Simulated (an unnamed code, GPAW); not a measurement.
# Energy-loss spectra of GaSe (model structure) at finite momentum

What would EELS show for GaSe (model structure) at finite q? The structure is a model built here, which may or may not match a known phase. The cell is first relaxed with the unnamed code.

Program: GPAW 26.7.0. Level of theory: DFT, PBE, plane-wave PAW (GPAW data sets), scalar-relativistic, RPA, finite momentum transfer. Results are calculated unless marked as measured.

**1. The starting structure**

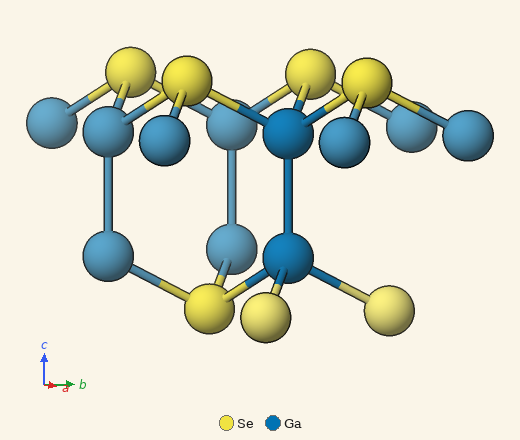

Start, viewed from the side, with the c axis up; selenium yellow, gallium blue. Some periodic images of atoms are drawn too.

The cell holds 4 atoms: 2 Se and 2 Ga. Its edges and angles: a = 3.818 Å, b = 3.818 Å, c = 33.478 Å, α = 90.0°, β = 90.0°, γ = 60.0°. All S replaced by Se in a single layer of GaS. Vacuum lies along c. The height across the vacuum is the one that the program set for its solve, not the one typed.

Structure file:

```cif
data_structure
_symmetry_space_group_name_H-M 'P 1'
_symmetry_Int_Tables_number 1
_cell_length_a 3.8180
_cell_length_b 3.8180
_cell_length_c 33.4781
_cell_angle_alpha 90.000
_cell_angle_beta 90.000
_cell_angle_gamma 60.000
_cell_volume 422.62
loop_
_atom_site_label
_atom_site_type_symbol
_atom_site_fract_x
_atom_site_fract_y
_atom_site_fract_z
_atom_site_occupancy
Se1 Se 0.00000 0.00000 0.37945 1
Se2 Se 0.33333 0.33333 0.23491 1
Ga3 Ga 0.66667 0.66667 0.34573 1
Ga4 Ga 0.66667 0.66667 0.26863 1
```

**2. Relaxation**

Spectra hang on bond lengths, so the cell is first brought to its minimum.

This step: DFT, PBE, plane-wave PAW, default files, scalar-relativistic, relaxation (unnamed code).

The input, input.yaml:

```yaml
crystal:
  lattice:
    - [3.8179625987, 0.0, 0.0]
    - [1.9089812993, 3.3064526011, 0.0]
    - [0.0, 0.0, 20.56739631]
  atoms:
    - { symbol: Se, position: [0.0, 0.0, 0.61763827] }
    - { symbol: Se, position: [0.3333333333, 0.3333333333, 0.38236173] }
    - { symbol: Ga, position: [0.6666666667, 0.6666666667, 0.56274955] }
    - { symbol: Ga, position: [0.6666666667, 0.6666666667, 0.43725045] }
  periodic: [true, true, false]
kpoints:
  mp_grid: { grid: [7, 7, 1] }
scf:
  occupations: { method: fermi_dirac, width: 0.05 }
hamiltonian:
  xc: pbe
output:
  forces: true
  stress: true
relax:
  f_tol: 0.02
  max_steps: 50
  cell: {}
```

Launch:

```sh
$ dft run input.yaml --threads 1 --pin off --max-ram 4096MiB --backend cpu --events-out ev --progress --plain --runs-dir out
```

Numbers of over 12 decimals in the logs are rounded to 6 here.

What it wrote:

```text
[...]
cell:  # Å, volume = 424.5279 Å³
    - [3.826553, 2.8932439457179538e-11, 0]
    - [1.913276, 3.313892, 0]
    - [0, 0, 33.478052]
  atoms:
    - { symbol: Se, position: [1.676899360003209e-17, 9.945747928879841e-17, 0.378701] }
    - { symbol: Se, position: [0.333333, 0.333333, 0.235654] }
    - { symbol: Ga, position: [0.666667, 0.666667, 0.343940] }
    - { symbol: Ga, position: [0.666667, 0.666667, 0.270414] }
[key lines of the parts left out:]
SCF converged after 7 iterations
Free energy (F): -18506.551274 eV
Fermi energy:    -4.888353 eV
P = ½ c Tr σ = 0.0420 N/m
```

Run time: 34 s. Hardware: 1 thread of Arm Neoverse V1, shared host; peak memory 0.58 GiB.

With the open boundary the program solves in a cell lengthened to 33.5 Å along the normal; volumes below are of that cell.

Relaxation path:

```tsv
step	energy less that of the first step (eV)	largest force component (eV/Å)	volume (Å³)
1	0.0000	0.8779	422.62
2	-0.0459	0.2574	421.81
3	-0.0498	0.0414	424.07
4	-0.0499	0.0058	424.53
5*	-0.0500	0.0058	424.53
```

Relaxation steps marked * repeat the geometry before them on a plane-wave basis chosen anew for their cell, so energy and pressure can jump there.

The run keeps the 12 symmetry operations that it works with, so distortions that break them were not tested.

```tsv
cell as run	before	after	change
a (Å)	3.818	3.827	+0.2 %
b (Å)	3.818	3.827	+0.2 %
```

The atoms that moved most (Å, along periodic axes as changes of fractional coordinates times the final cell, across vacuum about the mean position):

```tsv
atom	dx	dy	dz	length
Ga3	0.000	0.000	-0.060	0.060
Ga4	0.000	0.000	0.060	0.060
Se2	0.000	0.000	0.025	0.025
Se1	0.000	0.000	-0.025	0.025
```

The relaxed structure:

```
Se Ga
1.0
     3.82655    0.00000    0.00000
     1.91328    3.31389    0.00000
     0.00000    0.00000   33.47805
Se Ga
2 2
Direct
  0.00000 0.00000 0.37870
  0.33333 0.33333 0.23565
  0.66667 0.66667 0.34394
  0.66667 0.66667 0.27041
```

The relaxation ends with a largest force component of 0.0058 eV/Å.

**3. Ground state**

The self-consistent density comes first; it also tells whether there is a gap, which decides the occupations and the need for a Drude term.

This step: DFT, PBE, plane-wave PAW (GPAW data sets), scalar-relativistic, ground state (GPAW 26.7.0).

The cell differs from the one that the last finished run ended in (c 33.478 → 20.567 Å).

The input, gs.py:

```python
from ase import Atoms
from ase.dft.bandgap import bandgap
from gpaw import GPAW, PW, FermiDirac

atoms = Atoms(['Se', 'Se', 'Ga', 'Ga'],
              cell=[[3.826552926730, 0.000000000029, 0.000000000000],
                    [1.913276463340, 3.313892043488, 0.000000000000],
                    [0.000000000000, 0.000000000000, 20.567396310000]],
              scaled_positions=[[0.000000000000, 0.000000000000, 0.616420232600],
                                [0.333333333333, 0.333333333333, 0.383579767400],
                                [0.666666666667, 0.666666666667, 0.559839746600],
                                [0.666666666667, 0.666666666667, 0.440160253400]],
              pbc=[True, True, False])
atoms.calc = GPAW(mode=PW(500), xc='PBE', kpts={'size': (7, 7, 1), 'gamma': True},
                  occupations=FermiDirac(0.05), maxiter=150, txt='gs.txt')
print('energy (eV)', atoms.get_potential_energy())
print('Fermi level (eV)', atoms.calc.get_fermi_level())
print('valence electrons', atoms.calc.get_number_of_electrons())
print('gap (eV)', bandgap(atoms.calc, output=None)[0])
print('direct gap (eV)', bandgap(atoms.calc, direct=True, output=None)[0])
atoms.calc.write('gs.gpw')
```

Launch:

```sh
$ OMP_NUM_THREADS=1 python gs.py
```

What it wrote:

```text
__  _  _
 | _ |_)|_||  |
 |__||  | ||/\| - 26.7.0

Versions:
  Python: 3.12.14
  ASE:    3.29.0
  Numpy:  2.5.5
  Scipy:  1.18.1
  Libxc:  7.0.0

Input parameters:
  mode=PW(ecut=500.0),
  kpts=MonkhorstPack(size=(7, 7, 1), gamma=True),
  maxiter=150,
  occupations=Occupations(name='fermi-dirac', width=0.05, fixmagmom=False),
  xc=XC(name='PBE')

Diagonalizing LCAO Hamiltonian
Converting LCAO to pw mode

[...]
|         13 |         3.834 |     0.000 |
|         14 |         3.834 |     0.000 |

Gap: 1.676 eV
Transition (v -> c):
  (s=0, k=1, n=8, [0.14, 0.14, 0.00]) -> (s=0, k=0, n=9, [0.00, 0.00, 0.00])
Direct/indirect transitions are different
Direct gap: 1.771 eV
Transition at: (s=0, k=0, n=8, [0.00, 0.00, 0.00])
vacuum-level: 3.660  # V

--- standard output ---
energy (eV) -15.161518
Fermi level (eV) -1.231889
valence electrons 18.0
gap (eV) 1.675665
direct gap (eV) 1.770954
[key lines of the parts left out:]
Converged in 11 steps
Free energy:     -15.161518
dipole moment: (-19.652216, -11.346212, -0.000153)  # |e|*Ang
```

This step gave:

- energy: -15.16 eV
- Fermi energy: -1.232 eV
- gap on the k-mesh: 1.676 eV
- direct gap on the mesh: 1.771 eV
- electrons: 18

There is a gap, 1.68 eV on this mesh (points off the mesh can give less).

**4. Bands for the response**

The response needs many more empty bands than the density does.

This step: DFT, PBE, plane-wave PAW (GPAW data sets), scalar-relativistic, bands at fixed density (GPAW 26.7.0).

The input, nscf.py:

```python
from ase.dft.bandgap import bandgap
from gpaw import GPAW, FermiDirac

calc = GPAW('gs.gpw').fixed_density(kpts={'size': (24, 24, 1), 'gamma': True}, nbands=60, convergence={'bands': 54},
                                    occupations=FermiDirac(0.001), txt='nscf.txt')
print('gap (eV)', bandgap(calc, output=None)[0])
print('direct gap (eV)', bandgap(calc, direct=True, output=None)[0])
print('top band over the Fermi level (eV)', min(calc.get_eigenvalues(kpt=k)[53] for k in range(len(calc.get_ibz_k_points()))) - calc.get_fermi_level())
calc.write('full.gpw', mode='all')
```

Launch:

```sh
$ OMP_NUM_THREADS=1 python nscf.py
```

What it wrote:

```text
Diagonalizing LCAO Hamiltonian
Converting LCAO to pw mode
convergence criteria:
- Maximum integral of absolute [eigenst]ate change: 4e-08 eV^2 / valence electron
maximum number of iterations: 150

SCF iterations
|iter     |      energy | eigst |  dens |
|iter:   1||             | +3.76 |       |
|iter:   2||             | +2.34 |       |
|iter:   3||             | +1.32 |       |
[...]
|iter:  13||             | -6.91 |       |
|iter:  14||             | -7.30 |       |
|iter:  15||             | -7.71c|       |
SCF steps: 15
  __  _  _
 | _ |_)|_||  |
 |__||  | ||/\| - 26.7.0

Versions:
  Python: 3.12.14
  ASE:    3.29.0
  Numpy:  2.5.5
  Scipy:  1.18.1
  Libxc:  7.0.0

Input parameters:
  mode=PW(ecut=500.0),
  convergence={'bands': 54},
  gpts=array([ 20,  20, 108]),
  kpts=MonkhorstPack(size=(24, 24, 1), gamma=True),
  maxiter=150,
  nbands=60,
  occupations=Occupations(name='fermi-dirac', width=0.001, fixmagmom=False),
  parallel={},
  xc=XC(name='PBE')

--- standard output ---
gap (eV) 1.669482
direct gap (eV) 1.770954
top band over the Fermi level (eV) 17.770597
```

Read-outs, printed or worked out from the files:

* gap on the k-mesh: 1.669 eV

**5. Loss at finite momentum**

At finite momentum transfer the loss function −Im 1/ε shows plasmons and single-particle transitions.

This step: DFT, PBE, plane-wave PAW (GPAW data sets), scalar-relativistic, RPA, finite momentum transfer (GPAW 26.7.0).

The input, eels.py:

```python
import numpy as np
from gpaw.response.df import DielectricFunction

df = DielectricFunction('full.gpw', frequencies={'type': 'nonlinear', 'domega0': 0.03, 'omega2': 8},
                        ecut=50,
                        eta=0.05,
                        nbands=54,
                        truncation='2D',
                        txt='df.txt')
for i, q_c in enumerate([[0.0833333333, 0.0833333333, 0.0000000000], [0.2500000000, 0.2500000000, 0.0000000000], [0.5000000000, 0.5000000000, 0.0000000000]]):
    df.get_eels_spectrum(xc='RPA', q_c=np.array(q_c), filename=f'eels_{i}.csv')
```

Launch:

```sh
$ OMP_NUM_THREADS=1 python eels.py
```

What it wrote:

```text
Using integrator: PointIntegrator
NonLinearFrequencyDescriptor(from 0.000 to 33.197 eV, 408 points)
Nonperiodic BCs:  [False False  True]
Using integrator: PointIntegrator
NonLinearFrequencyDescriptor(from 0.000 to 33.197 eV, 408 points)
Nonperiodic BCs:  [False False  True]

Calculating chi0 body with:
    Ground state adapter containing:
    Number of spins: 1
    Number of kpoints: 576
    Number of irreducible kpoints: 61
    Number of completely occupied states: 9
    Number of partially occupied states: 9

    Linear response parametrization:
    q_c: [0.0833333333, 0.0833333333, 0.0]
    Number of frequency points: 408
    Planewave cutoff: 50.0
    Number of bands: 54
    Number of planewaves: 197
    Broadening (eta): 0.05

Integrating chi0 body.

Symmetries of q_c:
    Direct symmetries (Uq -> q): 2
    Indirect symmetries (TUq -> q): 0
In total 2 allowed symmetries.

300 groups of equivalent kpoints. 47.916667% reduction.

Integral kind: spectral function
```

Numbers from this step:

| Property | Result |
| --- | --- |
| centre of weight of the strongest loss peak in the window | 11.17 eV |

The loss function −Im 1/ε(q,E) has structure finer than the step of the table below, so its rows give means over 1 eV, whole bins alone (the curve runs from 0 to 17.7 eV). Peaks (eV: height): q = 0.16 Å⁻¹ 8.1: 1.11, 11.9: 1.57; q = 0.47 Å⁻¹ 15.1: 0.911.

The momentum lies along (0.87, 0.50, 0.00); shown as far as the bands summed reach, 18 eV; for a sheet the height is as the program scales it. Loss function −Im 1/ε(q,E) against energy loss; means over each step:

```tsv
energy loss (eV)	q = 0.16 Å⁻¹	q = 0.47 Å⁻¹	q = 0.95 Å⁻¹
1	0.00106	4.2e-4	2.9e-4
2	0.00408	0.00244	0.00272
3	0.0558	0.0188	0.0142
4	0.0992	0.0335	0.0394
5	0.161	0.0654	0.0475
6	0.265	0.115	0.0791
7	0.579	0.165	0.104
8	0.944	0.248	0.103
9	0.953	0.275	0.145
10	1.06	0.354	0.170
11	1.28	0.373	0.189
12	1.49	0.425	0.171
13	1.11	0.574	0.220
14	0.781	0.740	0.273
15	0.459	0.866	0.299
16	0.385	0.739	0.328
17	0.340	0.647	0.364
```

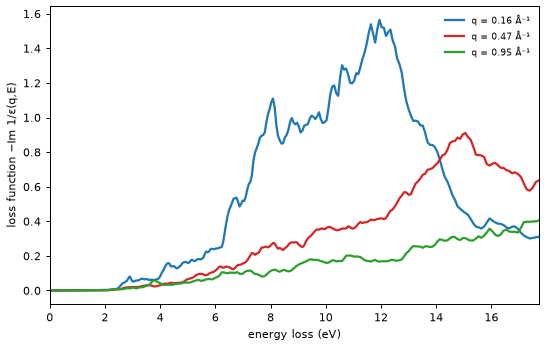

Loss function −Im 1/ε(q,E), plotted against energy loss.

**6. Summary of results**

```yaml
centre_of_weight_of_the_strongest_loss_peak_in_the_window: 11.2 eV
```

At q = 0.16 Å⁻¹ the loss function has distinct maxima near 8.1 eV, 10.6 eV, 11.6 eV and 11.9 eV. Heights and fine structure depend on the k-mesh and the broadening typed. The window ends at 18 eV, and stronger loss can lie above it. Excitons are missing, and the PBE gap sets the onset of loss too low as a rule.

[Machine, clock and banner lines and Python warnings are left out of the logs.]

[Logs are printed without paths, hosts, clocks, repeated set-up lines and the standing remarks that a program may print on its own settings, such as how far it seeks lower states.]

[Hosts, paths, dates, database ids (printed as entryN), source tags and the programs' standing remarks are cut or masked in the printed files.]
